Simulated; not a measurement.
# AlFH₄OSi: one molecule under many settings, part 2 of 2

Gaussian basis; the settings change from run to run. Earlier steps stand in the parts before.

## Step 7: RPA/aug-pcseg-2

Set apart from the defaults: atoms shaken by 0.08 Å, correlated electrons set to all.

The input, in.yaml:

```yaml
crystal:
  periodic: [false, false, false]
  atoms:
    - {symbol: O, position_ang: [0.675313, 1.549324, -0.929464]}
    - {symbol: Si, position_ang: [0.453258, 0.779781, 0.430579]}
    - {symbol: F, position_ang: [1.717404, 0.157216, 1.112677]}
    - {symbol: Al, position_ang: [-0.672722, -1.678631, -0.330688]}
    - {symbol: H, position_ang: [0.710232, 2.438387, -0.783284]}
    - {symbol: H, position_ang: [-0.526069, 1.212083, 1.537174]}
    - {symbol: H, position_ang: [0.251241, -2.595406, -1.170202]}
    - {symbol: H, position_ang: [-2.341296, -1.770512, -0.115603]}
basis:
  gaussian: {orbitals: aug-pcseg-2}
hamiltonian: {xc: {name: HF}}
correlation: {method: rpa, electrons: all}
```

Started as:

```console
dft run in.yaml --threads 2 --pin off --events-out ev --progress --plain --max-ram 4352MiB
```

The log of the run:

```text
Functional definition: HF
  name "HF"
  cite "Fock, Z. Phys. 61, 126 (1930) doi:10.1007/BF01340294"
  parent pbe
  exchange = exact_x
  correlation = 0
1784 factors; integrals over basis functions are off by at most 1.3e-3 eV
mean field evaluation 1: about -19251.6161 eV, gradient 4.3e1 eV
mean field evaluation 2: about -19251.7083 eV, gradient 4.3e1 eV
mean field evaluation 4: about -19255.2476 eV, gradient 3.0e0 eV
mean field evaluation 8: about -19255.2972 eV, gradient 2.0e-1 eV
mean field evaluation 16: about -19238.2318 eV, gradient 4.9e1 eV
mean field -19255.29746806 eV, -707.6191302419 hartree, gradient 1.8e-6 eV, S^2 0.000000; 1 other end points of the search recorded, 0 dependent functions left out
reference -19255.29746806 eV, -707.6191302419 hartree; 24, 24 occupied and 260, 260 virtual orbitals, 1784 factors
Total energy: -19282.68713660 eV, -708.6256819952 hartree
```

Run time: 13 s. Hardware: 2 threads of Arm Neoverse V2, shared host; peak memory 0.94 GiB.

## Step 8: B2GP-PLYP/6-31G*

The input, in.yaml:

```yaml
crystal:
  periodic: [false, false, false]
  atoms:
    - {symbol: O, position_ang: [0.519572, 1.481222, -0.837371]}
    - {symbol: Si, position_ang: [0.300761, 0.530739, 0.488210]}
    - {symbol: F, position_ang: [1.721685, 0.237866, 1.187411]}
    - {symbol: Al, position_ang: [-0.699596, -1.555882, -0.378170]}
    - {symbol: H, position_ang: [0.760259, 2.401056, -0.709345]}
    - {symbol: H, position_ang: [-0.453610, 1.298143, 1.523812]}
    - {symbol: H, position_ang: [0.202012, -2.634355, -1.114906]}
    - {symbol: H, position_ang: [-2.258785, -1.815890, -0.215442]}
basis:
  gaussian: {orbitals: "6-31G*"}
hamiltonian: {xc: {name: B2GP-PLYP}}
output: {forces: true}
```

Same command.

The log of the run:

```text
Functional definition: B2GP-PLYP
  name "B2GP-PLYP"
  cite "Karton, Tarnopolsky, Lamère, Schatz & Martin, J. Phys. Chem. A 112, 12868 (2008) doi:10.1021/jp801805p"
  cite "Becke, Phys. Rev. A 38, 3098 (1988) doi:10.1103/PhysRevA.38.3098"
  cite "Lee, Yang & Parr, Phys. Rev. B 37, 785 (1988) doi:10.1103/PhysRevB.37.785"
  parameter a = 0.65
  parameter c = 0.36
  exchange = (1 - a)*b88_x + a*exact_x
  correlation = (1 - c)*lyp_c + c*(mp2_os + mp2_ss)
709 factors; integrals over basis functions are off by at most 9.1e-4 eV
mean field evaluation 1: about -19281.3469 eV, gradient 4.4e1 eV
mean field evaluation 2: about -19281.3746 eV, gradient 4.4e1 eV
mean field evaluation 4: about -19284.7371 eV, gradient 1.9e0 eV
mean field evaluation 8: about -19284.7498 eV, gradient 3.5e-2 eV
mean field evaluation 16: about -19284.7499 eV, gradient 4.3e-6 eV
mean field -19284.74985430 eV, -708.7014854728 hartree, gradient 4.3e-6 eV, S^2 0.000000; 0 other end points of the search recorded, 0 dependent functions left out
12 core orbitals not correlated: weight in the atoms' cores, before any rotation towards them, 1.000 or more for the frozen orbitals, at most 0.000 for the correlated occupied ones
reference -19284.74998438 eV, -708.7014902528 hartree; 12, 12 occupied and 52, 52 virtual orbitals, 709 factors
second order -15.08819107 eV of doubles, -0.00000000 eV of singles
the calculation of the forces begins
Total energy: -19290.18173316 eV, -708.9011033390 hartree
Atom 0 at     0.519572     1.481222    -0.837371 Å, force    -0.079871    -0.026220    -0.529306 eV/Å
Atom 1 at     0.300761     0.530739     0.488210 Å, force    -0.401143    -0.251061     0.263354 eV/Å
Atom 2 at     1.721685     0.237866     1.187411 Å, force     0.379351    -0.099876     0.204450 eV/Å
Atom 3 at    -0.699596    -1.555882    -0.378170 Å, force     0.043524     0.136303     0.055120 eV/Å
Atom 4 at     0.760259     2.401056    -0.709345 Å, force     0.092078     0.301098     0.076536 eV/Å
Atom 5 at    -0.453610     1.298143     1.523812 Å, force    -0.022973    -0.054499    -0.063384 eV/Å
Atom 6 at     0.202012    -2.634355    -1.114906 Å, force    -0.014921     0.001841     0.000253 eV/Å
Atom 7 at    -2.258785    -1.815890    -0.215442 Å, force     0.003955    -0.007586    -0.007024 eV/Å
Dipole moment:    -0.183013     0.226878     0.014239 e Å
```

It took 3.2 s on 2 threads of Arm Neoverse V2, shared host; peak memory 0.38 GiB.

Largest force 0.542 eV/Å, dipole 1.40 D.

## Step 9: BHLYP/aug-pcseg-2

Set apart from the defaults: atoms shaken by 0.08 Å.

The input, in.yaml:

```yaml
crystal:
  periodic: [false, false, false]
  atoms:
    - {symbol: O, position_ang: [0.475101, 1.508098, -0.933663]}
    - {symbol: Si, position_ang: [0.323360, 0.455347, 0.645541]}
    - {symbol: F, position_ang: [1.783219, 0.244342, 1.367191]}
    - {symbol: Al, position_ang: [-0.767780, -1.586394, -0.205269]}
    - {symbol: H, position_ang: [0.695308, 2.371201, -0.741896]}
    - {symbol: H, position_ang: [-0.429920, 1.355908, 1.632514]}
    - {symbol: H, position_ang: [0.245922, -2.743852, -1.077831]}
    - {symbol: H, position_ang: [-2.191878, -1.746646, -0.207725]}
basis:
  gaussian: {orbitals: aug-pcseg-2}
hamiltonian: {xc: {name: BHLYP}}
```

Launched as before.

The log of the run:

```text
Functional definition: BHLYP
  name "BHLYP"
  cite "Becke, J. Chem. Phys. 98, 1372 (1993) doi:10.1063/1.464304"
  cite "Becke, Phys. Rev. A 38, 3098 (1988) doi:10.1103/PhysRevA.38.3098"
  cite "Lee, Yang & Parr, Phys. Rev. B 37, 785 (1988) doi:10.1103/PhysRevB.37.785"
  parameter a = 0.5
  exchange = (1 - a)*b88_x + a*exact_x
  correlation = lyp_c
1392 factors; their error is unknown
mean field evaluation 1: about -19300.0584 eV, gradient 5.8e1 eV
mean field evaluation 2: about -19293.9862 eV, gradient 8.2e1 eV
mean field evaluation 4: about -19305.5502 eV, gradient 4.4e0 eV
mean field evaluation 8: about -19305.5771 eV, gradient 2.2e-2 eV
mean field evaluation 16: about -19305.7587 eV, gradient 4.6e-5 eV
mean field -19305.75865754 eV, -709.4735447515 hartree, gradient 4.6e-5 eV, S^2 0.000000; 0 other end points of the search recorded, 0 dependent functions left out
reference -19305.75889228 eV, -709.4735533779 hartree; 24, 24 occupied and 260, 260 virtual orbitals, 1392 factors
Total energy: -19305.75889228 eV, -709.4735533779 hartree
```

Wall time 5.5 s (2 threads of Arm Neoverse V2, shared host); peak memory 0.6 GiB.

## Step 10: wPBEh/6-31++G**

Set apart from the defaults: unrestricted orbitals, atoms shaken by 0.03 Å, density fitting with def2-universal-jkfit, a point charge of 1.00 e beside it, the search for lower states set to full.

The input, in.yaml:

```yaml
crystal:
  periodic: [false, false, false]
  atoms:
    - {symbol: O, position_ang: [0.554189, 1.499153, -0.835883]}
    - {symbol: Si, position_ang: [0.331309, 0.610902, 0.481023]}
    - {symbol: F, position_ang: [1.709244, 0.236489, 1.230513]}
    - {symbol: Al, position_ang: [-0.682490, -1.580472, -0.373338]}
    - {symbol: H, position_ang: [0.724381, 2.386389, -0.719070]}
    - {symbol: H, position_ang: [-0.448113, 1.235645, 1.580495]}
    - {symbol: H, position_ang: [0.188728, -2.612004, -1.104157]}
    - {symbol: H, position_ang: [-2.289242, -1.789738, -0.203145]}
basis:
  gaussian: {orbitals: "6-31++G**", fitting: {mean_field: def2-universal-jkfit}, point_charges: [{charge: 1.00, position_ang: [5.542, 0.431, -0.223]}]}
magnetization: {spin_polarized: true, initial_magnetization: 0}
hamiltonian: {xc: {name: wPBEh}}
scf: {lower_state_search: full}
output: {forces: true}
```

Launched as before.

The log of the run:

```text
Functional definition: wPBEh
  name "wPBEh"
  cite "Heyd, Scuseria & Ernzerhof, J. Chem. Phys. 118, 8207 (2003) doi:10.1063/1.1564060"
  cite "Krukau, Vydrov, Izmaylov & Scuseria, J. Chem. Phys. 125, 224106 (2006) doi:10.1063/1.2404663"
  cite "Heyd & Scuseria, J. Chem. Phys. 120, 7274 (2004) doi:10.1063/1.1668634"
  cite "Ernzerhof & Perdew, J. Chem. Phys. 109, 3313 (1998) doi:10.1063/1.476928"
  cite "Perdew, Burke & Ernzerhof, Phys. Rev. Lett. 77, 3865 (1996) doi:10.1103/PhysRevLett.77.3865"
  parent pbe
  parameter a = 0.25
  parameter omega = 0.11/bohr
  exchange = wpbe_x - a*pbe_x_sr(omega) + a*exact_x_sr(omega)
  correlation = pbe_c
482 factors; integrals over basis functions are off by at most 3.8e-1 eV
482 factors; integrals over basis functions are off by at most 1.9e-7 eV
mean field evaluation 1: about -19288.9201 eV, gradient 4.3e1 eV
mean field evaluation 2: about -19288.9224 eV, gradient 4.3e1 eV
mean field evaluation 4: about -19295.0351 eV, gradient 5.5e0 eV
mean field evaluation 8: about -19295.1770 eV, gradient 8.7e-2 eV
mean field evaluation 16: about -19284.2103 eV, gradient 2.3e1 eV
mean field -19295.17702640 eV, -709.0846769794 hartree, gradient 3.1e-5 eV, S^2 0.000000; 0 other end points of the search recorded, 0 dependent functions left out
the calculation of the forces begins
reference -19295.17711431 eV, -709.0846802102 hartree; 24, 24 occupied and 84, 84 virtual orbitals, 482 factors
Total energy: -19295.17711431 eV, -709.0846802102 hartree
Atom 0 at     0.554189     1.499153    -0.835883 Å, force     0.097649    -1.626817    -1.449072 eV/Å
Atom 1 at     0.331309     0.610902     0.481023 Å, force    -2.330648    -2.833836     0.916996 eV/Å
Atom 2 at     1.709244     0.236489     1.230513 Å, force     1.596301     0.086429     0.369086 eV/Å
Atom 3 at    -0.682490    -1.580472    -0.373338 Å, force    -0.875391     1.071143     0.527927 eV/Å
Atom 4 at     0.724381     2.386389    -0.719070 Å, force     0.511783     3.385419     0.095196 eV/Å
Atom 5 at    -0.448113     1.235645     1.580495 Å, force     0.077907     0.499112    -0.134358 eV/Å
Atom 6 at     0.188728    -2.612004    -1.104157 Å, force     0.523393    -0.568795    -0.350342 eV/Å
Atom 7 at    -2.289242    -1.789738    -0.203145 Å, force     0.526636     0.024374    -0.027653 eV/Å
Dipole moment:    -0.401248     0.257558    -0.024625 e Å
```

Run time: 3.9 s. Hardware: 2 threads of Arm Neoverse V2, shared host; peak memory 0.38 GiB.

Largest force 3.782 eV/Å, dipole 2.29 D, ⟨S²⟩ 0.000.

## Step 11: The runs in one table

```csv
level,charge,multiplicity,geometry,functions,energy (eV),time
BLYP/aug-cc-pVDZ,0,1,relaxed,136,-19305.611,2.5 s
revPBE/ANO-RCC-VTZP,0,1,relaxed,184,-19336.629,2.4 min
HSE06/6-31++G**,0,1,relaxed,108,-19293.464,1.7 s
B3LYP/x2c-TZVPPall,0,3,shaken,202,-19337.573,9.5 s
MP2/cc-pVTZ-DK,0,1,relaxed,184,-19307.449,21 s
RPA/aug-pcseg-2,0,1,shaken,284,-19282.687,13 s
B2GP-PLYP/6-31G*,0,1,relaxed,76,-19290.182,3.2 s
BHLYP/aug-pcseg-2,0,1,shaken,284,-19305.759,5.5 s
wPBEh/6-31++G**,0,1,"shaken, point charge",108,-19295.177,3.9 s
```

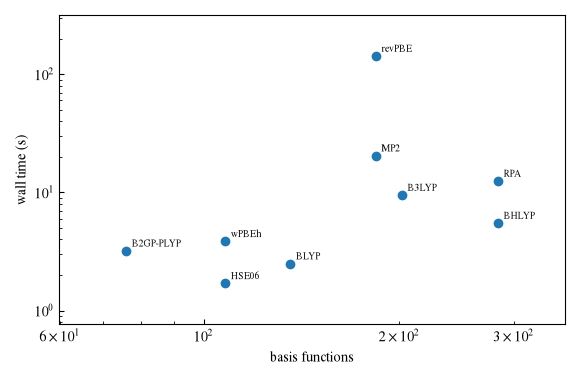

Wall time against the number of basis functions (shared host).

## Step 12: What came out

This closing draws on all 2 parts.

| quantity | value |
| --- | --- |
| runs | 9 |
| quickest | HSE06/6-31++G**, 1.7 s |
| slowest | revPBE/ANO-RCC-VTZP, 2.4 min |
| spread of total energies, same state and geometry | 46.4 eV |
| dipole, same state and geometry | 1.23 to 1.42 D |

In words: revPBE/ANO-RCC-VTZP took 84 times as long as HSE06/6-31++G**. The jobs differ in tasks and options as well as level. Total energies at one charge and spin differ by 46 eV between levels, so only differences within one level mean anything. Some of these runs are scalar-relativistic and others not, which shifts the totals of all-electron atoms past neon by eV; core potentials, where a basis has them, take the core out of the total altogether. At the PBE0-D4/def2-TZVP geometry and in the same state, runs without warnings or point charges leave forces up to 2.29 eV/Å (BLYP/aug-cc-pVDZ). At that geometry and state the dipole changes by 15 % between the lowest and highest value.
